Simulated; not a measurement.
Run report: VN, single-point calculation

System: VN (2 atoms in the cell).
Method: DFT, PBE, plane waves, PAW, spin-polarised.

The structure derives from an entry of the Crystallography Open Database. Figures and captions count atoms from 1; the log counts them from 0 in places.

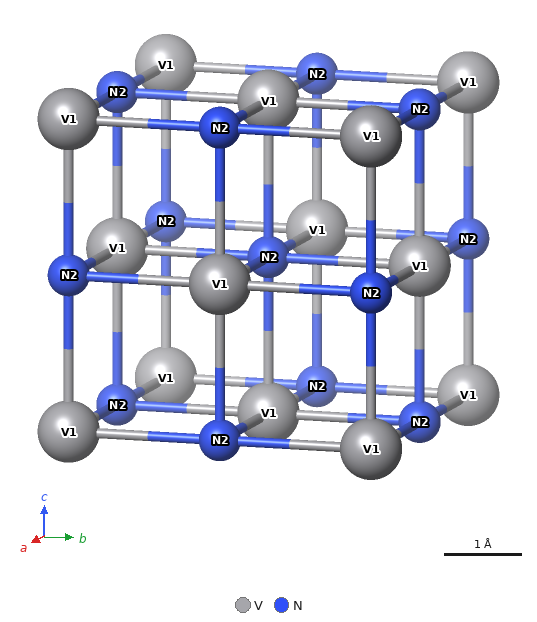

**Figure 1.** The structure (ball-and-stick view of the cell 4 times as large as that of the calculation, set on its symmetry axes, seen slightly off an axis; atoms are numbered from 1 in the order of the input). An atom can appear more than once, as a periodic image.

Input file
```yaml
crystal:
  lattice:
    - [0.0, 2.0640009277, 2.0640009277]
    - [2.0640009277, 0.0, 2.0640009277]
    - [2.0640009277, 2.0640009277, 0.0]
  atoms:
    - { symbol: V, position: [0.0, 0.0, 0.0], spin: 2.0 }
    - { symbol: "N", position: [0.5, 0.5, 0.5] }
basis:
  ecutwfc: 420
  ecutrho_ratio: 4
  xc_grid: 3
kpoints:
  mp_grid: { grid: [10, 10, 10] }
hamiltonian:
  xc: pbe
scf:
  occupations: { method: gaussian, width: 0.05 }
output:
  forces: true
  stress: true
  write_density: true
  write_potential: true
  elf: true
  volumetric_format: npy
magnetization:
  spin_polarized: true
```

Run on 4 threads of Arm Neoverse V1, 24 GiB of memory available, shared host.

Launch command:
```bash
dft run input.yaml --threads 4 --pin off --max-ram 8192MiB --backend cpu --events-out ev --progress --plain --runs-dir out
```

The program's output
```
Engine: dft, aarch64-unknown-linux-gnu
Pseudopotentials: kind: paw
Pseudopotential: V, paw, valence charge 13, recommended cutoff 420 eV (normal), V.paw
Pseudopotential: N, paw, valence charge 5, recommended cutoff 420 eV (normal), N.paw
Functional definition: PBE
  parameter kappa = 0.804
  parameter beta = 0.06672455060314922
  exchange = pbe_x(kappa = kappa, mu = beta*pi^2/3)
  correlation = pbe_c(beta = beta)
Crystal: 2 atoms, lattice volume = 17.586 Å³
Basis set: ecut = 420 eV, 331 PW (Γ), exchange–correlation on 60×60×60 points (27 copies of the dense FFT grid, shifted against one another)
Bands: 14, of which v1, the nominal top of the filled ones, is band 9 counted from 1 (8 counted from 0)
Symmetry: 48 space group operations
Space group: Fm-3m (ITA 225), of the structure as read, at distance tolerance 2.6e-5 Å
Magnetic group: BNS 225.116 (UNI 1618), of the structure as read, at distance tolerance 2.6e-5 Å
k-points: 47 of 1000
Non-local potential: V, projectors of the file, l = 0: 3, l = 1: 2, l = 2: 3, l = 3: 1
Non-local potential: N, projectors of the file, l = 0: 2, l = 1: 2, l = 2: 1
PAW form: soft (Blöchl's): semilocal exchange-correlation on the pseudo side does not see the compensation charge
PAW one-centre angular grid: V, 590 points (default); XC on 64 Gauss nodes
PAW one-centre angular grid: N, 110 points (default); XC on 64 Gauss nodes
Initial density: superposition of atomic densities (chi_scale 0.1, normalization cell, long waves kept (reshape's long-wave potential 0.00 eV rms))
Starting moments: Σ|m| = 2 μB on 1 of 2 sites
Initial wavefunctions: pseudopotential atomic-orbital guess
Functional: x = pbe(κ = 0.804, μ = 0.2195149727645171), c = pbe(β = 0.06672455060314922)
SCF iter   1: F=—  HF=-3299.357509 eV  |F-HF|=—  |Δ(HF+E_count)|=         —  Δρ=1.47e-1 (↑1.47e-1 ↓9.14e-2)  dr2=2.11e0  dr2_m=2.00e0  M=0.242 μB ∫|m|=0.295 μB  β_m=0.30  ethr=3.10e-3  ⟨swp⟩=4.2  Hψ=5779  notcnv=0
Mixer restart at iter 1: flushing history
preconditioner: auto → none  [metal: Δε(μ)=0.027 eV  Ē_g=11.219 eV  σ=0.050 eV  W_gap=0.29  n_scr=8 (ndim 8)  ℏωp=28.0 eV  f_vac=0.000  D(μ)=1.16/eV (n_scr^D=14)  sad-step TF]
SCF iter   2: F=—  HF=-3298.294093 eV  |F-HF|=—  |Δ(HF+E_count)|=    1.06e0  Δρ=8.95e-2 (↑8.95e-2 ↓7.09e-2)  dr2=3.81e-1  dr2_m=9.67e-1  M=0.246 μB ∫|m|=0.299 μB  β_m=0.53  ethr=3.10e-3  ⟨swp⟩=2.1  Hψ=2531  notcnv=0  defer=67
SCF iter   3: F=—  HF=-3298.329631 eV  |F-HF|=—  |Δ(HF+E_count)|=   3.55e-2  Δρ=3.26e-2 (↑3.26e-2 ↓1.86e-2)  dr2=1.01e-1  dr2_m=9.31e-2  M=0.152 μB ∫|m|=0.183 μB  β_m=0.55  ethr=2.12e-3  ⟨swp⟩=2.0  Hψ=1823  notcnv=0  defer=67
SCF iter   4: F=—  HF=-3298.351765 eV  |F-HF|=—  |Δ(HF+E_count)|=   2.21e-2  Δρ=5.86e-3 (↑3.10e-3 ↓5.86e-3)  dr2=1.31e-2  dr2_m=5.72e-4  M=0.118 μB ∫|m|=0.132 μB  β_m=0.74  ethr=5.61e-4  ⟨swp⟩=2.1  Hψ=2079  notcnv=0  defer=67
SCF iter   5: F=—  HF=-3298.360326 eV  |F-HF|=—  |Δ(HF+E_count)|=   8.56e-3  Δρ=2.02e-3 (↑2.02e-3 ↓5.79e-4)  dr2=4.34e-4  dr2_m=2.22e-4  M=0.087 μB ∫|m|=0.094 μB  β_m=0.76  ethr=7.25e-5  ⟨swp⟩=2.7  Hψ=2662  notcnv=0  defer=64
SCF iter   6: F=—  HF=-3298.360234 eV  |F-HF|=—  |Δ(HF+E_count)|=   9.12e-5  Δρ=1.68e-3 (↑1.68e-3 ↓9.16e-4)  dr2=5.25e-4  dr2_m=1.78e-4  M=0.070 μB ∫|m|=0.074 μB  β_m=0.69  ethr=2.41e-6  ⟨swp⟩=2.1  Hψ=2259  notcnv=0  defer=64
SCF iter   7: F=—  HF=-3298.360220 eV  |F-HF|=—  |Δ(HF+E_count)|=   1.48e-5  Δρ=1.10e-3 (↑1.10e-3 ↓6.52e-4)  dr2=7.88e-5  dr2_m=1.15e-4  M=0.060 μB ∫|m|=0.063 μB  β_m=0.85  ethr=2.41e-6  ⟨swp⟩=1.6  Hψ=1490  notcnv=0  defer=64
SCF iter   8: F=—  HF=-3298.360298 eV  |F-HF|=—  |Δ(HF+E_count)|=   7.86e-5  Δρ=4.31e-4 (↑4.31e-4 ↓2.30e-4)  dr2=2.44e-5  dr2_m=1.38e-5  M=0.021 μB ∫|m|=0.021 μB  β_m=0.92  ethr=4.38e-7  ⟨swp⟩=2.6  Hψ=2189  notcnv=0  defer=64
SCF iter   9: F=—  HF=-3298.360288 eV  |F-HF|=—  |Δ(HF+E_count)|=   1.01e-5  Δρ=1.73e-4 (↑1.73e-4 ↓1.11e-4)  dr2=2.54e-6  dr2_m=2.90e-6  M=0.010 μB ∫|m|=0.010 μB  β_m=0.96  ethr=1.35e-7  ⟨swp⟩=1.9  Hψ=1658  notcnv=0  defer=64
SCF iter  10: F=—  HF=-3298.360289 eV  |F-HF|=—  |Δ(HF+E_count)|=   9.01e-7  Δρ=3.09e-5 (↑2.51e-5 ↓3.09e-5)  dr2=1.07e-8  dr2_m=1.25e-7  M=0.002 μB ∫|m|=0.002 μB  β_m=0.98  ethr=1.41e-8  ⟨swp⟩=2.5  Hψ=2159  notcnv=0  defer=64
SCF iter  11: F=—  HF=-3298.360289 eV  |F-HF|=—  |Δ(HF+E_count)|=   2.55e-8  Δρ=3.25e-6 (↑1.78e-6 ↓3.25e-6)  dr2=1.46e-9  dr2_m=7.84e-10  M=0.000 μB ∫|m|=0.000 μB  β_m=0.99  ethr=5.96e-11  ⟨swp⟩=2.8  Hψ=2294  notcnv=0  defer=64
SCF iter  12: F=—  HF=-3298.360289 eV  |F-HF|=—  |Δ(HF+E_count)|=  9.86e-10  Δρ=1.19e-6 (↑4.60e-7 ↓1.19e-6)  dr2=1.90e-10  dr2_m=9.26e-11  M=0.000 μB ∫|m|=0.000 μB  β_m=1.00  ethr=8.12e-12  ⟨swp⟩=2.4  Hψ=2056  notcnv=0  defer=64
SCF iter  13: F=-3298.360289 eV  HF=-3298.360289 eV  |F-HF|=2.46e-11  |Δ(HF+E_count)|=  7.46e-11  Δρ=2.29e-7 (↑2.29e-7 ↓1.46e-7)  dr2=2.77e-11  dr2_m=3.53e-13  M=0.000 μB ∫|m|=0.000 μB  ethr=1.06e-12  ⟨swp⟩=6.1  Hψ=6240  notcnv=0
SCF 1 converged in 13 iterations: F = -3298.360289 eV  dr2 = 2.77e-11
  greatest PAW one-centre occupation: 1.000 electrons in one spin orbital (limit 2), on the V atom at site 0 (counted from 0), in its partial waves of l = 0
```

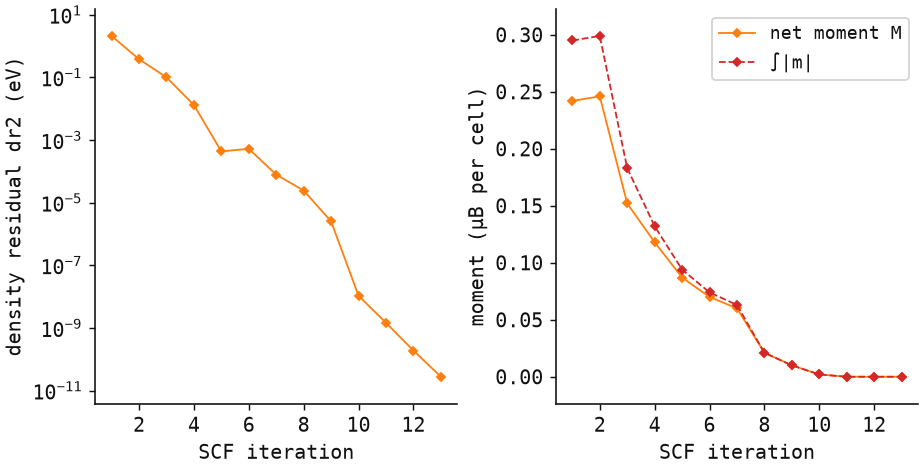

**Figure 2.** Convergence of the self-consistent field: density residual dr2 and magnetic moment against the SCF iteration. The residual falls almost steadily, with no more than small rises. The net moment goes from 0.2 to 0.0 μB per cell, and ∫|m| falls to zero.

```
WARN: the starting moments were not kept: the SCF closed with an absolute magnetisation of 1.1e-5 μB, where they sum to 2 μB in size (1 site). That is at most 0.1 of that sum. Measured as dr2_m measures the in/out step, that magnetisation stands 9.8e-11 eV from none, at or under the dr2_threshold of 1.0e-7 eV: it is no larger than a step whose dr2_m would equal this threshold. The system may hold no moment; this SCF shows only that its start led to no more than that. To try another start: raise the starting moments (crystal.atoms[].spin, magnetization.per_species, magnetization.initial_magnetization, or on a non-collinear deck that types none of these the spinor_matrix: blocks that start its atoms; where the total moment is fixed, keep their sum and leave initial_magnetization as it is; typed ones take the place of any that the run laid by itself, positive ones on a crystal's lanthanoids without a Hubbard term where scf.initial_density.shell_occupations: [] is typed) or, if the notice of its spin-set hold's release reads "site moments contracting" or "site moments show no strong build", lengthen the hold (scf.mixing.spin_hold: { on: { confirm: 4 } }). Each may lead to a state that holds a moment. A second SCF, from the converged charge density, with the starting moments and any scf.initial_density.shell_occupations laid on it anew, would have followed, and was not run: the deck does not ask for one (magnetization.retry_lost_moments is false, the default). To let it run, set magnetization.retry_lost_moments: true and run the deck again, where that key's refused combinations let it; where memory then withholds it, that run's warning says so.
SCF converged after 13 iterations
Magnetization: 0.0000 μB (9.0000 up, 9.0000 down)
Absolute magnetization: 0.0000 μB (∫|ρ↑−ρ↓|, with the PAW one-centre terms)
Spin contamination: 0.0000 ħ² per cell (⟨S²⟩ above its minimum at these occupations)
Per-site moments (μB) at R_I (Å): [(8.723441482048846e-6, 0.8514003826762501), (-3.913173850056262e-7, 0.8514003826762501)]
Free energy (F): -3298.360289 eV
Harris-Foulkes:  -3298.360289 eV  (|F-HF|=2.46e-11)
Internal energy: -3298.357626 eV  (E = F + TS)
E sigma→0 (E₀):  -3298.358957 eV
Entropy (-TS):   -0.002663 eV (-1.332 meV/atom)
Fermi energy:    18.405357 eV
--- Per-component energies (eV) ---
  E_band       = -104.842841
  E_kinetic    = 469.224168
  E_local      = -959.814864  (includes V_loc(G=0)·N_el)
  E_nonlocal   = -1.567377
  E_hartree    = 423.170491
  E_xc         = -191.619613
  E_vxc        = -243.330529  (∫ρ·V_xc dr)
  E_paw        = -1239.315891  (= ΣΔE_a)
  E_vpaw       = -215.695689  (= ΣTr[D̂ρ^β])
  E_aug_tail   = 0.000346  (compensation charges beyond the density's cutoff)
  E_ewald      = -1798.434886
  E_smearing   = -0.002663  (= −TS)
  E_closure    = -0.000000  (closes the sum)
  Σ components = -3298.360289   (vs F -3298.360289, Δ=0.00e0)
--- Forces (eV/Å), atoms counted from 1 ---
  atom   1  V     -0.00000000     0.00000000    -0.00000000
  atom   2  N      0.00000000    -0.00000000    -0.00000000
  max |Σ_I F_I| component: 6.31e-30 eV/Å
--- Stress (GPa, compression-positive) ---
       -2.713685      -0.000000      -0.000000
        0.000000      -2.713685      -0.000000
       -0.000000      -0.000000      -2.713685
  P = ⅓ Tr σ = -2.7137 GPa (-27.137 kbar)
--- Band table (eV; the first three rows and the last of 94) ---
  k-point 0 ↑: bands = ["-47.0416", "-20.6771", "-20.6771", "-20.6771", "0.4240", "16.1414", "16.1414", "16.1414", "16.8441", "16.8441", "16.8441", "17.9059", "17.9059", "24.2492"]
  k-point 1 ↑: bands = ["-47.0347", "-20.7250", "-20.6815", "-20.6815", "0.6248", "14.9644", "15.2123", "15.2123", "17.1006", "17.1006", "17.4756", "18.8804", "18.8804", "24.7580"]
  k-point 2 ↑: bands = ["-47.0168", "-20.8487", "-20.6928", "-20.6928", "1.1856", "13.1814", "14.0182", "14.0182", "17.5682", "17.5682", "18.0683", "20.4358", "20.4358", "25.7579"]
  k-point 46 ↓: bands = ["-46.9460", "-21.0042", "-20.9258", "-20.8476", "2.6083", "11.9542", "12.4462", "12.5925", "17.8418", "18.9883", "19.5746", "20.4103", "21.1934", "30.4229"]
```

File v_z.tsv
```
# z_ang	v_es[eV]	v_tot_up[eV]	v_tot_dn[eV]
# format = dft-planar-average/11
# xc	pbe
# density_cutoff_ev	1680
# datasets	V=:simpson_from_first_knot:soft	N=:simpson_from_first_knot:soft
# lattice	0.000000000	2.064000928	2.064000928
# lattice	2.064000928	0.000000000	2.064000928
# lattice	2.064000928	2.064000928	0.000000000
# sites	2
# site	23	0.000000000	0.000000000	0.000000000
# site	7	2.064000928	2.064000928	2.064000928
0.000000	5.707590e0	-8.160932e0	-8.160926e0
0.145947	5.809654e0	-7.986460e0	-7.986454e0
0.291894	6.130309e0	-7.467042e0	-7.467037e0
0.437841	6.768465e0	-6.566000e0	-6.565995e0
0.583788	7.609033e0	-5.480333e0	-5.480328e0
0.729735	8.285815e0	-4.629449e0	-4.629445e0
0.875681	8.658552e0	-4.173224e0	-4.173221e0
1.021628	8.687270e0	-4.153931e0	-4.153929e0
1.167575	8.319000e0	-4.609189e0	-4.609187e0
1.313522	7.764834e0	-5.276855e0	-5.276854e0
1.459469	7.509658e0	-5.585922e0	-5.585921e0
1.605416	7.764834e0	-5.276855e0	-5.276854e0
1.751363	8.319000e0	-4.609189e0	-4.609187e0
1.897310	8.687270e0	-4.153931e0	-4.153929e0
2.043257	8.658552e0	-4.173224e0	-4.173221e0
2.189204	8.285815e0	-4.629449e0	-4.629445e0
2.335150	7.609033e0	-5.480333e0	-5.480328e0
2.481097	6.768465e0	-6.566000e0	-6.565995e0
2.627044	6.130309e0	-7.467042e0	-7.467037e0
2.772991	5.809654e0	-7.986460e0	-7.986454e0
```

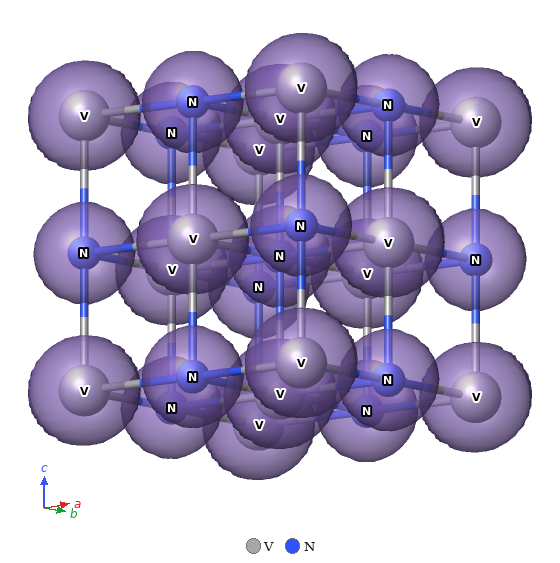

**Figure 3.** Isosurface of the valence electron density at 1 e/Å³ (purple), seen at an oblique angle. Sticks mark near contacts. The outline is the cell set on symmetry axes. At this value the density breaks into separate islands; it holds about 70 % of the electrons treated as valence (semicore included). It is pinched off along the V–N (2.06 Å) contacts. On the grid the lowest density along these lines, outside the cores, is 0.56 e/Å³ (V–N, 2.06 Å). In a PAW calculation such maps are meaningful between the atoms, not at the nuclei.

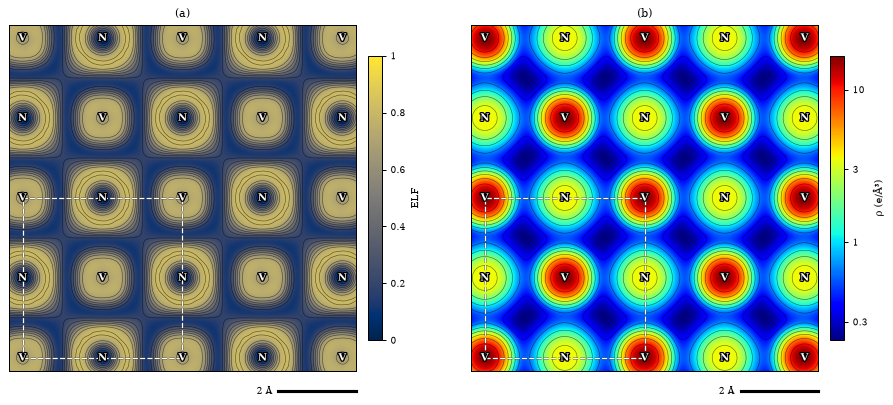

**Figure 4.** (a) ELF; (b) valence charge density (pseudo) on the (001) plane of the conventional cell. V–N (2.06 Å): ρ is about 0.56 e/Å³ halfway; the ELF is about 0.20 at the midpoint (no shared pair; the contact is polar). Away from the nuclei the density in this plane falls to 0.23 e/Å³ at its lowest. The strong features right at V lie inside the PAW spheres (semicore, d or f shells) and say nothing about bonding.

Key numbers

| quantity | value |
| --- | --- |
| outcome | converged |
| space group (tolerance 0.01 Å) | Fm-3m (225) |
| electrons treated | 18 |
| free energy | −3298.3603 eV |
| Fermi energy | 18.405 eV |
| net moment of the cell | 0.00 μB |
| integrated absolute moment | 0.00 μB |
| pressure | −2.71 GPa |
| largest force (length of the vector) | under 0.001 eV/Å |
| wall time | 1.4 s (CPU time 3.7 s) |
| peak memory | 0.3 GiB |

Settings chosen away from the usual ones: basis.xc_grid = 3. Warnings of the run: some starting moments were not kept.
